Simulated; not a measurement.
**Debugging a many-body input for RbCl (Fm-3m)**

What is wrong with this input for RbCl (Fm-3m)?

Main program and level: unnamed code; G0W0 on PBE, plane waves, PAW; PAW set soft_1.

## 1. Set-up

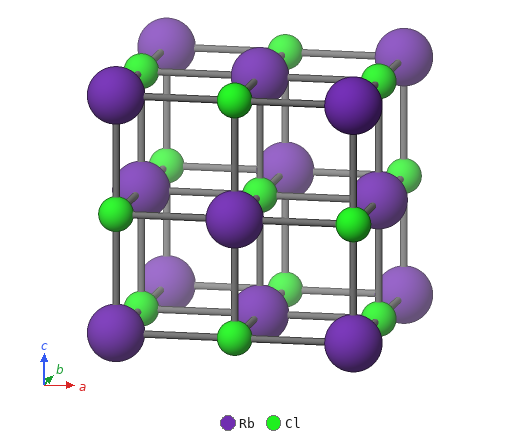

Start, viewed slightly off an axis; rubidium purple, chlorine green. This picture shows the conventional cell, with its axes. Some periodic images of atoms are drawn too.

The cell and positions come from the Crystallography Open Database and are kept as given unless a step says otherwise.

## 2. First try

input.yaml reads:

```yaml
crystal:
  lattice:
    - [0.0, 3.2895, 3.2895]
    - [3.2895, 0.0, 3.2895]
    - [3.2895, 3.2895, 0.0]
  atoms:
    - { symbol: Rb, position: [0.0, 0.0, 0.0] }
    - { symbol: Cl, position: [0.5, 0.5, 0.5] }
kpoints:
  mp_grid: { grid: [4, 4, 4] }
hamiltonian:
  xc: pbe
  pseudopotentials: { kind: paw, paw: { folder: soft_1 } }
scf:
  occupations: { method: fixed }
gw:
  n_empty_bands: 115
  ecut_chi: 10
  qp_bands: [v2, c2]
  qp_kpoints: band_edges
  screening: { model: contour_deformation }
```

Command:

```
> dft run input.yaml --threads 24 --pin off --max-ram 82944MiB --backend cuda --events-out ev --progress --plain --runs-dir out --devices 1 --max-vram 78GiB
```

Numbers of over 12 decimals in the logs are rounded to 6 here.

Output:

```text
GPUs: using 1 of 1 available (devices: 1).
Engine: dft, aarch64-unknown-linux-gnu
Pseudopotentials: kind: paw
Pseudopotential: Rb, paw, valence charge 9, recommended cutoff 420 eV (normal), soft_1/Rb.paw
Pseudopotential: Cl, paw, valence charge 7, recommended cutoff 420 eV (normal), soft_1/Cl.paw
Functional definition: PBE
  parameter kappa = 0.804
  parameter beta = 0.066725
  exchange = pbe_x(kappa = kappa, mu = beta*pi^2/3)
  correlation = pbe_c(beta = beta)
device memory: the entry about to start is reckoned to put 2.0 GiB on a device that reports 182.5 GiB free (of which the cap on the GPU budget leaves the run 78.0 GiB)
GPU FFT provider: cuFFT
GPU libraries: cuBLAS 13.8.1, cuFFT 12.4.0, cuSOLVER 12.3.2
GPU matrix products: emulated (plane waves: as basis.precision tells), large ones in fixed point in workspaces of 1.00 GiB
Crystal: 2 atoms, lattice volume = 71.190 Å³
Basis set: ecut = 420 eV, 1411 PW (Γ)
Bands: 12, of which v1, the nominal top of the filled ones, is band 8 counted from 1 (7 counted from 0)
Symmetry: 48 space group operations
Space group: Fm-3m (ITA 225), of the structure as read, at distance tolerance 4.1e-5 Å
k-points: 8 of 64
Non-local potential: Rb, projectors of the file, l = 0: 3, l = 1: 2, l = 2: 2
Non-local potential: Cl, projectors of the file, l = 0: 2, l = 1: 2, l = 2: 1
PAW form: soft (Blöchl's): semilocal exchange-correlation on the pseudo side does not see the compensation charge
PAW one-centre angular grid: Rb, 110 points (default); XC on 64 Gauss nodes
PAW one-centre angular grid: Cl, 110 points (default); XC on 64 Gauss nodes
Initial density: superposition of atomic densities (chi_scale 0.1, normalization cell, long waves kept (reshape's long-wave potential 0.00 eV rms))
Initial wavefunctions: pseudopotential atomic-orbital guess
GPU buffer pool allocated for 32768 grid points (all kernels)
GPU transforms: local potential and band sums: pruned to the plane-wave sphere, on 30×32×32
Functional: x = pbe(κ = 0.804, μ = 0.219515), c = pbe(β = 0.066725)
SCF iter   1: F=—  HF=-4351.441130 eV  |F-HF|=—  |Δ(HF+E_count)|=         —  Δρ=3.73e-2  dr2=1.78e0  ethr=3.10e-3  ⟨swp⟩=5.9  Hψ=553  notcnv=0  defer=12
preconditioner: auto → none  [insulator: Δε(μ)=3.662 eV  Ē_g=13.585 eV  n_scr=14 (ndim 8)  ℏωp=16.5 eV  f_vac=0.000  ε∞_Penn≈2.5]
SCF iter   2: F=—  HF=-4350.784747 eV  |F-HF|=—  |Δ(HF+E_count)|=   6.56e-1  Δρ=1.07e-2  dr2=1.35e-1  ethr=3.10e-3  ⟨swp⟩=3.0  Hψ=281  notcnv=0  defer=10
SCF iter   3: F=—  HF=-4350.763053 eV  |F-HF|=—  |Δ(HF+E_count)|=   2.17e-2  Δρ=3.97e-3  dr2=1.40e-2  ethr=8.46e-4  ⟨swp⟩=2.0  Hψ=142  notcnv=0  defer=14
SCF iter   4: F=—  HF=-4350.771565 eV  |F-HF|=—  |Δ(HF+E_count)|=   8.51e-3  Δρ=1.23e-3  dr2=1.09e-3  ethr=8.77e-5  ⟨swp⟩=3.5  Hψ=202  notcnv=0  defer=14
SCF iter   5: F=—  HF=-4350.772863 eV  |F-HF|=—  |Δ(HF+E_count)|=   1.30e-3  Δρ=1.01e-4  dr2=8.47e-6  ethr=6.79e-6  ⟨swp⟩=3.6  Hψ=224  notcnv=0  defer=14
SCF iter   6: F=—  HF=-4350.772881 eV  |F-HF|=—  |Δ(HF+E_count)|=   1.80e-5  Δρ=2.63e-5  dr2=6.01e-7  ethr=5.29e-8  ⟨swp⟩=2.1  Hψ=180  notcnv=0  defer=13
SCF iter   7: F=-4350.772880 eV  HF=-4350.772880 eV  |F-HF|=7.57e-9  |Δ(HF+E_count)|=   1.98e-7  Δρ=4.88e-6  dr2=1.38e-8  ethr=6.25e-10  ⟨swp⟩=7.1  Hψ=547  notcnv=0
SCF 1 converged in 7 iterations: F = -4350.772880 eV  dr2 = 1.38e-8
[...]
device memory: the entry about to start is reckoned to put 3.1 GiB on a device that reports 182.4 GiB free (of which the cap on the GPU budget leaves the run 78.0 GiB)
NSCF: frozen V_eff on 8 k-points
[...]
device memory: the entry about to start is reckoned to put 7.4 GiB on a device that reports 182.4 GiB free (of which the cap on the GPU budget leaves the run 78.0 GiB)
NSCF: frozen V_eff on 8 k-points
G₀W₀ screening: q 1/8
[... further progress lines ...]
device memory: the entry about to start is reckoned to put 0.3 GiB on a device that reports 173.6 GiB free (of which the cap on the GPU budget leaves the run 78.0 GiB)
NSCF: frozen V_eff on 1 k-points
SCF converged after 7 iterations
Free energy (F): -4350.772880 eV
Harris-Foulkes:  -4350.772880 eV  (|F-HF|=7.57e-9)
Internal energy: -4350.772880 eV  (E = F + TS)
E sigma→0 (E₀):  -4350.772880 eV
Fermi energy:    1.023641 eV
--- Per-component energies (eV) ---
  E_band       = -105.563463
  E_kinetic    = 335.052711
  E_local      = -806.526608  (includes V_loc(G=0)·N_el)
  E_nonlocal   = 218.772920
  E_hartree    = 218.914541
  E_xc         = -232.887325
  E_vxc        = -247.434751  (∫ρ·V_xc dr)
  E_paw        = -3281.559831  (= ΣΔE_a)
  E_vpaw       = -43.259186  (= ΣTr[D̂ρ^β])
  E_aug_tail   = 0.000092  (compensation charges beyond the density's cutoff)
  E_ewald      = -802.539380
  E_smearing   = -0.000000  (= −TS)
  E_closure    = 0.000000  (closes the sum)
  Σ components = -4350.772880   (vs F -4350.772880, Δ=0.00e0)
--- Band table (eV; the first three rows and the last of 8) ---
  k-point 0: bands = [... 4 lower, -6.9427, 1.0236, 1.0236, 1.0236, 6.0280, 9.0091, 9.0091, 9.0091]
  k-point 1: bands = [... 4 lower, -6.9292, 0.5451, 0.8488, 0.8488, 7.2911, 8.7873, 9.7651, 9.7651]
  k-point 2: bands = [... 4 lower, -6.9163, 0.1630, 0.6863, 0.6863, 8.7706, 9.0057, 11.1820, 11.1820]
  k-point 7: bands = [... 4 lower, -6.9307, 0.5831, 0.7869, 0.7869, 8.6919, 8.6919, 10.3594, 10.3913]
--- G₀W₀: contour deformation, 5 samples at zero and on the imaginary axis and 2 off it, 64 q-points, 115 empty bands' worth ---
  eigenvalues of the whole cell's RPA ε∞ on this k-mesh (on a slab, of 1 + 4πα/V) = 2.5877, 2.5877, 2.5877; static W/v taken at q = 0 is 0.386449
  bands read: the sum over 123 bands ends inside a degenerate multiplet in 1 slot, whose members it reads at an even weight; the widest, k=0: bands 123 to 125 (counted from 1) at 1/3 each
  gw.qp_kpoints: band_edges: 8 of 8 stored k-points solved, in 1 pass; an edge of the gap read off the rows below is read off those points alone
    ik  band        ε_KS         Σx   Σc(E_QP)       V_xc       Z   E_QP_lin       E_QP  E_QP is
     0     7      1.0236   -20.6775     2.6941   -16.2253  0.8538    -0.7691    -0.7344  root
     0     8      1.0236   -20.6775     2.6941   -16.2253  0.8538    -0.7691    -0.7344  root
     0     9      6.0280    -4.1043    -2.8868    -7.7048  0.8707     6.7453     6.7416  root
     0    10      9.0091    -3.9073    -3.0097    -8.2405  0.8671    10.3479    10.3325  root
     1     7      0.8488   -20.3350     2.7168   -15.8380  0.8518    -0.9681    -0.9313  root
     1     8      0.8488   -20.3350     2.7168   -15.8380  0.8518    -0.9681    -0.9313  root
     1     9      7.2911    -4.9352    -2.9471    -8.6880  0.8666     8.1019     8.0968  root
     1    10      8.7873    -3.8298    -3.0446    -7.9049  0.8645     9.8271     9.8178  root
     2     7      0.6863   -20.0541     2.7457   -15.5066  0.8497    -1.1546    -1.1155  root
     2     8      0.6863   -20.0541     2.7457   -15.5066  0.8497    -1.1546    -1.1155  root
     2     9      8.7706    -3.8272    -3.0646    -7.5472  0.8617     9.4297     9.4260  root
     2    10      9.0057    -5.4126    -3.1418    -9.6039  0.8586    10.0660    10.0553  root
     3     7      0.9556   -20.5878     2.6995   -16.1179  0.8532    -0.8502    -0.8147  root
     3     8      0.9556   -20.5878     2.6995   -16.1179  0.8532    -0.8502    -0.8147  root
[...]
6    10      9.0915    -4.5569    -3.0259    -8.9321  0.8673    10.4569    10.4409  root
     7     7      0.7869   -20.3676     2.7053   -15.8568  0.8518    -1.0564    -1.0185  root
     7     8      0.7869   -20.3676     2.7053   -15.8568  0.8518    -1.0564    -1.0185  root
     7     9      8.6919    -3.9392    -3.0611    -7.9284  0.8632     9.6276     9.6200  root
     7    10      8.6919    -3.9392    -3.0611    -7.9284  0.8632     9.6276     9.6200  root
```

Wall time 3.6 s (1 × NVIDIA GB200 (shared by 2 runs) with 24 threads of Arm Neoverse V2, shared host); peak memory 1.1 GiB; 4.9 s of CPU time.

**Diagnosis.**

The run ended normally, though the input holds a fault or crude settings.

The fault: screening cutoff of 10 eV. Nearly all local fields and short-range correlation are left out.

It printed a gap of 7.48 eV, which is an artefact of the settings.

## 3. A better input

Now the one-shot GW correction: screening in the RPA, then the self-energy of the levels asked for. This step takes PAW set soft_1 files.

Edit input.yaml of step 2 so:

```diff
@@ -16,4 +16,4 @@
 gw:
-  n_empty_bands: 115
-  ecut_chi: 10
+  n_empty_bands: 212
+  ecut_chi: 120
   qp_bands: [v2, c2]
```

Output:

```text
GPUs: using 1 of 1 available (devices: 1).
[...]
GPU FFT provider: cuFFT
GPU libraries: cuBLAS 13.8.1, cuFFT 12.4.0, cuSOLVER 12.3.2
[...]
Crystal: 2 atoms, lattice volume = 71.190 Å³
Basis set: ecut = 420 eV, 1411 PW (Γ)
Bands: 12, of which v1, the nominal top of the filled ones, is band 8 counted from 1 (7 counted from 0)
[... 1 set-up line as in the run before ...]
[...]
k-points: 8 of 64
[...]
GPU buffer pool allocated for 32768 grid points (all kernels)
[...]
SCF iter   1: F=—  HF=-4351.441130 eV  |F-HF|=—  |Δ(HF+E_count)|=         —  Δρ=3.73e-2  dr2=1.78e0  ethr=3.10e-3  ⟨swp⟩=5.9  Hψ=553  notcnv=0  defer=12
[...]
SCF iter   7: F=-4350.772880 eV  HF=-4350.772880 eV  |F-HF|=7.57e-9  |Δ(HF+E_count)|=   1.98e-7  Δρ=4.88e-6  dr2=1.38e-8  ethr=6.25e-10  ⟨swp⟩=7.1  Hψ=547  notcnv=0
SCF 1 converged in 7 iterations: F = -4350.772880 eV  dr2 = 1.38e-8
[...]
0     7      1.0236   -20.6775     2.4815   -16.2253  0.7983    -0.9972    -0.9470  root
     0     8      1.0236   -20.6775     2.4815   -16.2253  0.7983    -0.9972    -0.9470  root
     0     9      6.0280    -4.1043    -2.9622    -7.7048  0.8706     6.6691     6.6663  root
     0    10      9.0091    -3.9073    -3.1713    -8.2405  0.8642    10.1823    10.1710  root
     1     7      0.8488   -20.3350     2.5032   -15.8380  0.7977    -1.1981    -1.1449  root
     1     8      0.8488   -20.3350     2.5032   -15.8380  0.7977    -1.1981    -1.1449  root
     1     9      7.2911    -4.9352    -3.0237    -8.6880  0.8624     8.0242     8.0202  root
     1    10      8.7873    -3.8298    -3.1041    -7.9049  0.8623     9.7665     9.7583  root
[...]
7     7      0.7869   -20.3676     2.4892   -15.8568  0.8000    -1.2891    -1.2347  root
     7     8      0.7869   -20.3676     2.4892   -15.8568  0.8000    -1.2891    -1.2347  root
     7     9      8.6919    -3.9392    -3.0803    -7.9284  0.8608     9.6081     9.6009  root
     7    10      8.6919    -3.9392    -3.0803    -7.9284  0.8608     9.6081     9.6009  root
[key lines of the parts left out:]
SCF converged after 7 iterations
Free energy (F): -4350.772880 eV
Fermi energy:    1.023641 eV
```

Elapsed: 3.1 s, on 1 × NVIDIA GB200 (shared by 2 runs) with 24 threads; peak memory 1.2 GiB.

This step gave:

```yaml
bands_summed: 220
rpa_eps_infinity_on_this_mesh_eigenvalues: 2.187, 2.187, 2.187
plane_waves_in_the_screening_matrix: 181
q_points_in_the_mesh: 64
g0w0_gap_on_the_mesh: 7.613 eV
k_of_the_valence_top: 0, 0, 0
k_of_the_conduction_bottom: 0, 0, 0
starting_gap_on_the_mesh: 5.004 eV
z_at_the_valence_top: 0.7983
z_at_the_conduction_bottom: 0.8706
least_direct_g0w0_gap_on_the_computed_points: 7.613 eV
```

The gap on the mesh goes from 5.00 eV to 7.61 eV, a correction of +2.61 eV. Between the two edge states, bare exchange in place of the xc potential would open the gap by 8.05 eV, and correlation takes back 5.44 eV.

## 4. Results

```yaml
first_try: converged after 3.6 s
better_run: G0W0 gap on the mesh 7.61 eV (4×4×4 mesh, 212 empty bands, screening to 120 eV, PAW set soft_1 files)
```

In words: The second run differs in: empty bands and screening cutoff (eV). Bands and cutoff are finite, so the gap is not at the basis limit. The miss can reach some tenths of an eV and take either sign; the mesh is an error of its own. The many-body steps are scalar-relativistic: spin-orbit coupling is not in them.

[Paths, hosts, dates, memory and timing lines, banners, echoed tables and standing remarks are left out of the program output.]

[Logs are printed without paths, hosts, clocks, repeated set-up lines and the standing remarks that a program may print on its own settings, such as how far it seeks lower states.]

[Runs of the session that timed out or met a known fault of the program may be left out.]

[Cells called generated may have been cut or substituted from an entry of the Crystallography Open Database or the Materials Project.]

[Hosts, paths, dates, database ids (printed as entryN), source tags and the programs' standing remarks are cut or masked in the printed files.]
